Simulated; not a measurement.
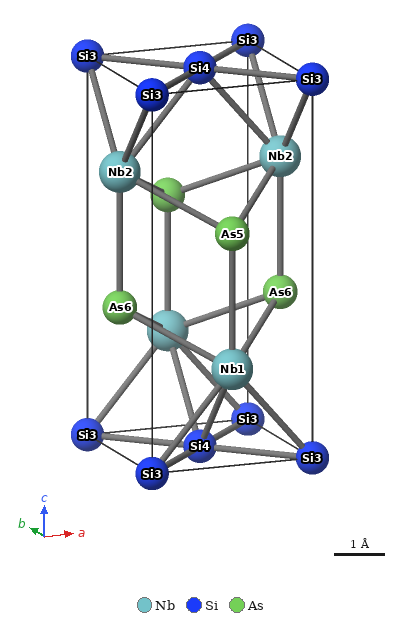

The input geometry (ball-and-stick view of the cell of the calculation, seen slightly off an axis; atoms are numbered from 1 in the order of the input).

## Single-point calculation, with input and output: NbSiAs

System: NbSiAs (P4/nmm, 6 atoms in the cell).
Method: DFT r2SCAN, scalar-relativistic, plane waves, PAW, no spin polarisation.

The structure derives from an entry of the Crystallography Open Database. It belongs to a series of runs on one base structure; here: bands on a fine mesh, Fermi surface. Figures and captions count atoms from 1; the log counts them from 0 in places.

## Input file
```yaml
crystal:
  lattice:
    - [3.4936169028, 0.0, 0.0]
    - [0.0, 3.4936169028, 0.0]
    - [0.0, 0.0, 7.8864701559]
  atoms:
    - { symbol: Nb, position: [0.5, 0.0, 0.2546647756] }
    - { symbol: Nb, position: [0.0, 0.5, 0.7453352244] }
    - { symbol: Si, position: [0.0, 0.0, 0.0] }
    - { symbol: Si, position: [0.5, 0.5, 0.0] }
    - { symbol: As, position: [0.5, 0.0, 0.6125445186] }
    - { symbol: As, position: [0.0, 0.5, 0.3874554814] }
basis:
  ecutwfc: 500
  ecutrho_ratio: 4
kpoints:
  mp_grid: { grid: [8, 8, 4] }
hamiltonian:
  xc: r2scan
scf:
  occupations: { method: gaussian, width: 0.05 }
output:
  forces: true
  stress: true
  eigenvalues: true
  eigenstates:
    nscf_kmesh: { grid: [12, 12, 6] }
    de_dk: true
    e_range: [-2.5, 2.5]
  write_density: true
  write_potential: true
  elf: true
  volumetric_format: npy
```

Launched with:
```bash
dft run input.yaml --threads 8 --pin off --max-ram 15360MiB --backend cpu --events-out ev --progress --plain --runs-dir out
```

## Output
```
Engine: dft, x86_64-unknown-linux-gnu
Pseudopotentials: kind: paw
Pseudopotential: Nb, paw, valence charge 13, recommended cutoff 500 eV (meta_gga), Nb.paw
Pseudopotential: Si, paw, valence charge 4, recommended cutoff 500 eV (meta_gga), Si.paw
Pseudopotential: As, paw, valence charge 15, recommended cutoff 500 eV (meta_gga), As.paw
Functional definition: r2SCAN
  parameter k0 = 0.174
  parameter k1 = 0.065
  parameter a1 = 4.9479
  exchange = r2scan_x(k0 = k0, k1 = k1, a1 = a1)
  correlation = r2scan_c
Crystal: 6 atoms, lattice volume = 96.257 Å³
Basis set: ecut = 500 eV, 2413 PW (Γ), exchange–correlation on 108×108×240 points (64 copies of the dense FFT grid, shifted against one another)
Bands: 39, of which v1, the nominal top of the filled ones, is band 32 counted from 1 (31 counted from 0)
Symmetry: 16 space group operations
Space group: P4/nmm (ITA 129), of the structure as read, at distance tolerance 4.6e-5 Å
k-points: 45 of 256
Non-local potential: Nb, projectors of the file, l = 0: 3, l = 1: 2, l = 2: 2, l = 3: 1
Non-local potential: Si, projectors of the file, l = 0: 2, l = 1: 2, l = 2: 2
Non-local potential: As, projectors of the file, l = 0: 2, l = 1: 2, l = 2: 3, l = 3: 1
PAW form: soft (Blöchl's): semilocal exchange-correlation on the pseudo side does not see the compensation charge
PAW frozen core: Nb, regenerated for the run's functional (the file was generated under x = pbe(κ = 0.804, μ = 0.2195149727645171), c = pbe(β = 0.06672455060314922))
PAW frozen core: Si, regenerated for the run's functional (the file was generated under x = pbe(κ = 0.804, μ = 0.2195149727645171), c = pbe(β = 0.06672455060314922))
PAW frozen core: As, regenerated for the run's functional (the file was generated under x = pbe(κ = 0.804, μ = 0.2195149727645171), c = pbe(β = 0.06672455060314922))
PAW one-centre angular grid: Nb, 590 points (default); XC on 160 Gauss nodes
PAW one-centre angular grid: Si, 302 points (default); XC on 160 Gauss nodes
PAW one-centre angular grid: As, 590 points (default); XC on 160 Gauss nodes
Initial density: superposition of atomic densities (neutral atoms: chi_scale 0, normalization atom), corrected by the library's trained network
Initial wavefunctions: pseudopotential atomic-orbital guess
Functional: x = r2scan, c = r2scan; τ floored in thin density (d = 2e-4 eV/Å³)
SCF iter   1: F=—  HF=-20138.322419 eV  |F-HF|=—  |Δ(HF+E_count)|=         —  Δρ=8.57e-3  dr2=1.04e-1  dr2_τ=5.07e-2  ethr=1.77e-3  ⟨swp⟩=6.5  Hψ=7046  notcnv=0  defer=1
preconditioner: auto → Kerker (q_TF=auto, 2.549 Å⁻¹)  [metal: Δε(μ)=0.029 eV  Ē_g=7.765 eV  σ=0.050 eV  W_gap=0.30  n_scr=30 (ndim 8)  ℏωp=20.0 eV  f_vac=0.000  D(μ)=1.97/eV (n_scr^D=8)]
SCF iter   2: F=—  HF=-20138.406407 eV  |F-HF|=—  |Δ(HF+E_count)|=   8.40e-2  Δρ=4.64e-3  dr2=1.75e-2  dr2_τ=1.74e-3  ethr=1.62e-4  ⟨swp⟩=3.0  Hψ=3707  notcnv=0  defer=73
preconditioner: auto → Resta (q_TF=auto, 2.549 Å⁻¹)  ε∞=7.7  [insulator: Δε(μ)=0.082 eV  Ē_g=7.721 eV  σ=0.050 eV  W_gap=0.68  n_scr=30 (ndim 8)  ℏωp=20.0 eV  f_vac=0.000  D(μ)=1.00/eV (n_scr^D=2)  ε∞_Penn≈7.7]
SCF iter   3: F=—  HF=-20138.410230 eV  |F-HF|=—  |Δ(HF+E_count)|=   3.82e-3  Δρ=2.06e-3  dr2=2.58e-3  dr2_τ=8.39e-5  ethr=2.73e-5  ⟨swp⟩=2.1  Hψ=2038  notcnv=0  defer=73
SCF iter   4: F=—  HF=-20138.411315 eV  |F-HF|=—  |Δ(HF+E_count)|=   1.08e-3  Δρ=4.01e-4  dr2=1.02e-4  dr2_τ=7.26e-6  ethr=4.03e-6  ⟨swp⟩=2.2  Hψ=2430  notcnv=0  defer=73
SCF iter   5: F=—  HF=-20138.411382 eV  |F-HF|=—  |Δ(HF+E_count)|=   6.69e-5  Δρ=1.02e-4  dr2=8.42e-6  dr2_τ=7.62e-7  ethr=1.60e-7  ⟨swp⟩=2.5  Hψ=2881  notcnv=0  defer=73
SCF iter   6: F=—  HF=-20138.411388 eV  |F-HF|=—  |Δ(HF+E_count)|=   6.24e-6  Δρ=2.97e-5  dr2=1.01e-6  dr2_τ=9.06e-8  ethr=1.32e-8  ⟨swp⟩=3.0  Hψ=3104  notcnv=0  defer=73
SCF iter   7: F=—  HF=-20138.411386 eV  |F-HF|=—  |Δ(HF+E_count)|=   2.18e-6  Δρ=7.23e-6  dr2=7.68e-8  dr2_τ=2.96e-9  ethr=1.58e-9  ⟨swp⟩=2.0  Hψ=2311  notcnv=0  defer=73
SCF iter   8: F=—  HF=-20138.411386 eV  |F-HF|=—  |Δ(HF+E_count)|=   2.52e-8  Δρ=1.46e-6  dr2=3.19e-9  dr2_τ=1.44e-10  ethr=1.20e-10  ⟨swp⟩=2.0  Hψ=2275  notcnv=0  defer=73
SCF iter   9: F=—  HF=-20138.411386 eV  |F-HF|=—  |Δ(HF+E_count)|=   1.30e-9  Δρ=2.82e-7  dr2=7.33e-11  dr2_τ=2.15e-12  ethr=4.98e-12  ⟨swp⟩=2.0  Hψ=2276  notcnv=0  defer=73
SCF iter  10: F=-20138.411386 eV  HF=-20138.411386 eV  |F-HF|=0.00e0  |Δ(HF+E_count)|=  5.82e-11  Δρ=6.30e-8  dr2=4.68e-12  dr2_τ=2.31e-13  ethr=1.00e-12  ⟨swp⟩=10.6  Hψ=8229  notcnv=0
SCF 1 converged in 10 iterations: F = -20138.411386 eV  dr2 = 4.68e-12
  greatest PAW one-centre occupation: 1.000 electrons in one spin orbital (limit 2), on the Nb atom at site 1 (counted from 0), in its partial waves of l = 0
```

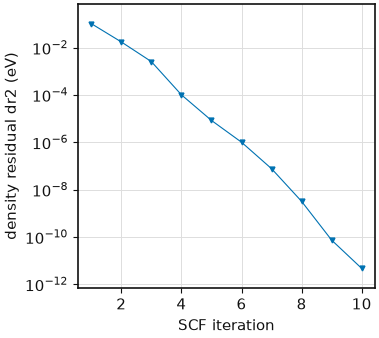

Convergence of the self-consistent field: density residual dr2 against the SCF iteration. The residual falls at every step.

```
NSCF: frozen V_eff on 112 k-points
SCF converged after 10 iterations
Free energy (F): -20138.411386 eV
Harris-Foulkes:  -20138.411386 eV  (|F-HF|=0.00e0)
Internal energy: -20138.410385 eV  (E = F + TS)
E sigma→0 (E₀):  -20138.410885 eV
Entropy (-TS):   -0.001001 eV (-0.167 meV/atom)
Fermi energy:    15.138115 eV
--- Per-component energies (eV) ---
  E_band       = -528.053592
  E_kinetic    = 1083.806523
  E_local      = -5702.371604  (includes V_loc(G=0)·N_el)
  E_nonlocal   = -1052.037924
  E_hartree    = 2815.950735
  E_xc         = -596.450534
  E_vxc        = -749.534167  (∫ρ·V_xc dr)
  E_paw        = -10915.657784  (= ΣΔE_a)
  E_vpaw       = 217.705929  (= ΣTr[D̂ρ^β])
  E_aug_tail   = 0.000007  (compensation charges beyond the density's cutoff)
  E_vtau       = 42.476193  (kinetic-family band-sum trace: ∫τ·v_τ [+ j·A + Jᵃ·Aᵃ] dr)
  E_ewald      = -5768.197261
  E_core_change = -3.452543  (= ΣΔE_core)
  E_smearing   = -0.001001  (= −TS)
  E_closure    = 0.000000  (closes the sum)
  Σ components = -20138.411386   (vs F -20138.411386, Δ=0.00e0)
--- Forces (eV/Å), atoms counted from 1 ---
  atom   1  Nb     0.00000000     0.00000000     0.00189454
  atom   2  Nb     0.00000000     0.00000000    -0.00189454
  atom   3  Si     0.00000000     0.00000000     0.00000000
  atom   4  Si     0.00000000     0.00000000     0.00000000
  atom   5  As     0.00000000     0.00000000    -0.00074732
  atom   6  As     0.00000000     0.00000000     0.00074732
  max |Σ_I F_I| component: 4.34e-19 eV/Å
--- Stress (GPa, compression-positive) ---
        1.563410       0.000000       0.000000
        0.000000       1.563410       0.000000
        0.000000       0.000000       1.511189
  P = ⅓ Tr σ = 1.5460 GPa (15.460 kbar)
--- Band table (eV; the first three rows and the last of 45) ---
  k-point 0: bands = ["-41.7894", "-41.7884", "-21.4058", "-21.4041", "-21.4002", "-21.4002", "-21.3946", "-21.3872", "-21.3857", "-21.3827", "-21.3827", "-21.3826", "-17.2358", "-17.1889", "-17.1396", "-17.1396", "-17.1342", "-17.1342", "0.7091", "2.6409", "3.7160", "9.8254", "10.4552", "11.4135", "11.4303", "11.4303", "12.3662", "12.9496", "12.9496", "14.2721", "14.5187", "14.5187", "15.9905", "15.9973", "16.1931", "16.8234", "17.2013", "17.2013", "19.3750"]
  k-point 1: bands = ["-41.7892", "-41.7885", "-21.4058", "-21.4041", "-21.4002", "-21.4002", "-21.3946", "-21.3872", "-21.3857", "-21.3827", "-21.3827", "-21.3826", "-17.2293", "-17.1955", "-17.1390", "-17.1390", "-17.1348", "-17.1348", "0.8334", "2.2123", "4.1148", "9.0660", "11.4227", "11.4563", "11.5243", "11.5243", "12.2870", "12.6352", "12.6352", "14.5401", "14.9693", "14.9693", "15.3923", "16.0161", "16.1649", "16.9463", "16.9463", "17.0257", "18.0025"]
  k-point 2: bands = ["-41.7889", "-41.7888", "-21.4058", "-21.4041", "-21.4002", "-21.4002", "-21.3946", "-21.3872", "-21.3857", "-21.3827", "-21.3827", "-21.3826", "-17.2171", "-17.2077", "-17.1382", "-17.1382", "-17.1357", "-17.1357", "1.0212", "1.8274", "4.4173", "8.6459", "11.5073", "11.6647", "11.6647", "12.2009", "12.2074", "12.3354", "12.3354", "14.2792", "15.4653", "15.4937", "15.4937", "16.0603", "16.1180", "16.5518", "16.5518", "16.9609", "17.2649"]
  k-point 44: bands = ["-41.7672", "-41.7672", "-21.4064", "-21.4064", "-21.4058", "-21.4058", "-21.3866", "-21.3866", "-21.3842", "-21.3842", "-21.3763", "-21.3763", "-17.2881", "-17.2881", "-17.2858", "-17.2858", "-17.1601", "-17.1601", "3.8976", "3.8976", "7.1356", "7.1356", "8.1734", "8.1734", "9.0554", "9.0554", "12.2722", "12.2722", "12.4568", "12.4568", "12.4687", "12.4687", "16.3417", "16.3417", "17.6570", "17.6570", "18.8842", "18.8842", "19.2133"]
--- Fermi surface from the table of eigenstates, both spin states counted (twice the sheets' area in a run without spin) ---
  How far the three rows differ hints at the mesh's error and does not bound it.
  reading                E - E_F (eV)   area (Å⁻²)  resistivity times mean free path along x, y, z (Ω·m²), under one mean free path over the surface
  by tetrahedra                0.0053        3.967  6.6606e-15  6.6606e-15  1.1236e-14
  by the states' slopes  not read: the table lacks a row of a band that the level cuts (widen output.eigenstates.e_range, raise output.eigenstates.top_band)
  on every second point  not read: on its mesh, or on one of the eight of every second point, the electrons fill whole bands (an insulator's do; a metal wants a denser output.eigenstates.nscf_kmesh)
```

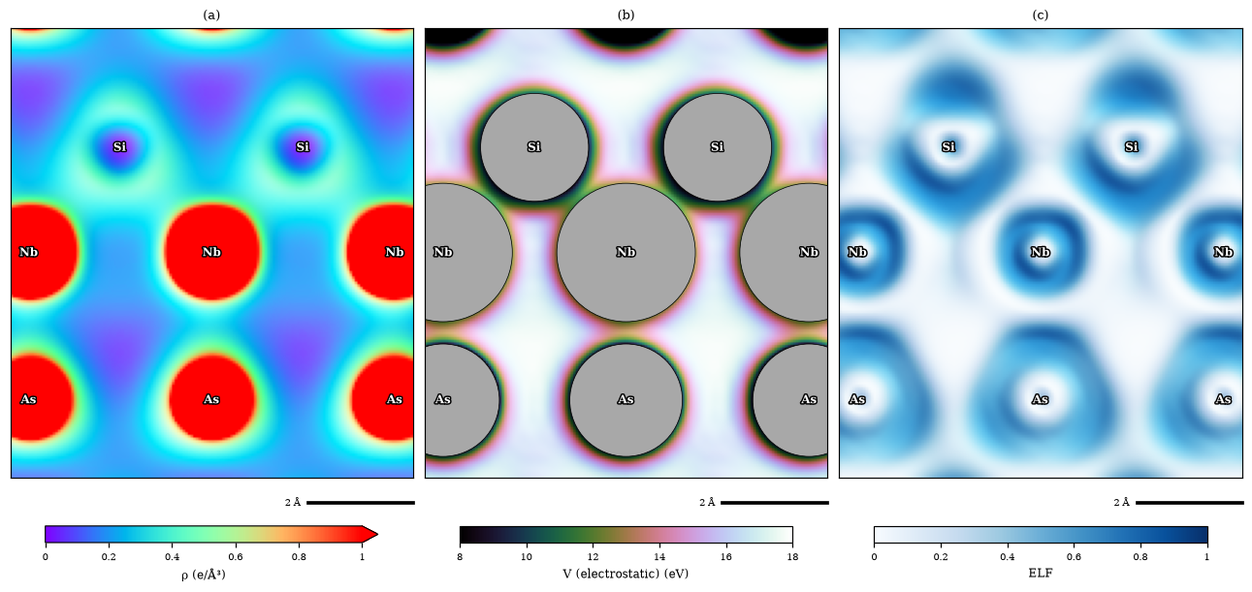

(a) valence electron density; (b) electrostatic potential energy of an electron; (c) electron localisation function on the (100) plane of the conventional cell. Grey discs, where drawn, cover atomic cores. Atoms in the plane: Nb, Si and As. Nb–Si (2.66 Å): ρ at the midpoint is about 0.38 e/Å³; the ELF is about 0.45 at the midpoint. Nb–As (2.82 Å): the density is about 0.31 e/Å³ at the midpoint; the ELF peaks at about 0.75 between the atoms. Away from the nuclei the density in this plane falls to 0.07 e/Å³ at its lowest. The strong features right at Nb lie inside the PAW spheres (semicore, d or f shells) and say nothing about bonding. Outside the cores the potential energy rises away from the atoms and is highest about 1.8 Å from the nearest atoms; outside the discs it spans about 9 eV, and its zero is arbitrary. Core electrons are frozen (PAW), so the fields are smoothed inside the atomic spheres.

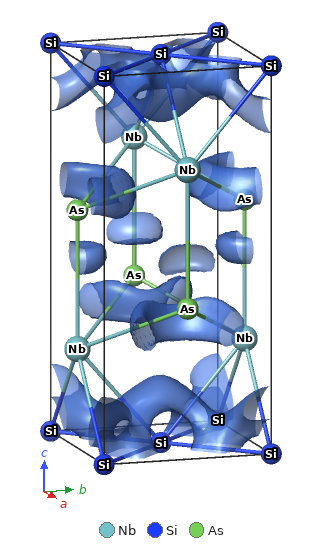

Isosurface of the electron localisation function at 0.65 (blue), seen slightly off an axis. Core shells and regions of very low density are left out. Sticks mark near contacts. The outline is the cell set on symmetry axes. Along the contacts the grid gives the following. Si–Si (2.47 Å): the ELF peaks at about 0.75 between the atoms, which marks a shared electron pair. Nb–Si (2.66 Å): the ELF is about 0.45 at the midpoint.

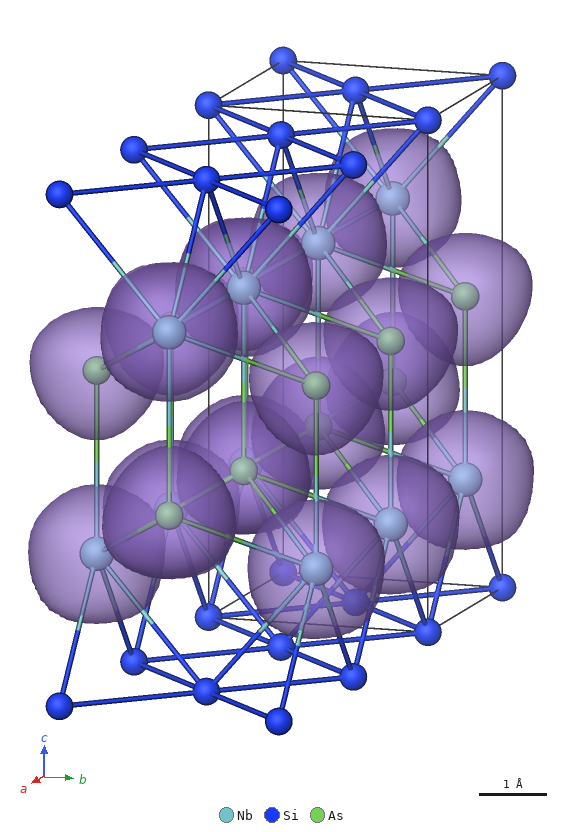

Isosurface of the valence charge density (pseudo) at 0.5 e/Å³ (purple), seen slightly off an axis. Sticks mark near contacts. The outline is the cell set on symmetry axes. At this value the density breaks into separate islands; it holds about 65 % of the electrons treated as valence (semicore included). It is pinched off along the Si–Si (2.47 Å), Nb–Si (2.66 Å), Nb–As (2.68 Å) and Nb–As (2.82 Å) contacts. On the grid the lowest density along these lines, outside the cores, is 0.42 e/Å³ (Si–Si, 2.47 Å), 0.38 e/Å³ (Nb–Si, 2.66 Å), 0.39 e/Å³ (Nb–As, 2.68 Å) and 0.31 e/Å³ (Nb–As, 2.82 Å).

## Summary

| quantity | value |
| --- | --- |
| outcome | converged |
| space group (tolerance 0.01 Å) | P4/nmm (129) |
| electrons treated | 64 |
| free energy | −20138.4114 eV |
| Fermi energy | 15.138 eV |
| gap on the k-point mesh | none (metallic) |
| pressure | 1.55 GPa |
| largest force (length of the vector) | 0.002 eV/Å |
| hardware | 8 threads of Intel Xeon (Granite Rapids), 32 GiB of memory available, shared host |
| wall time | 4.2 s (CPU time 29 s) |
| peak memory | 0.93 GiB |
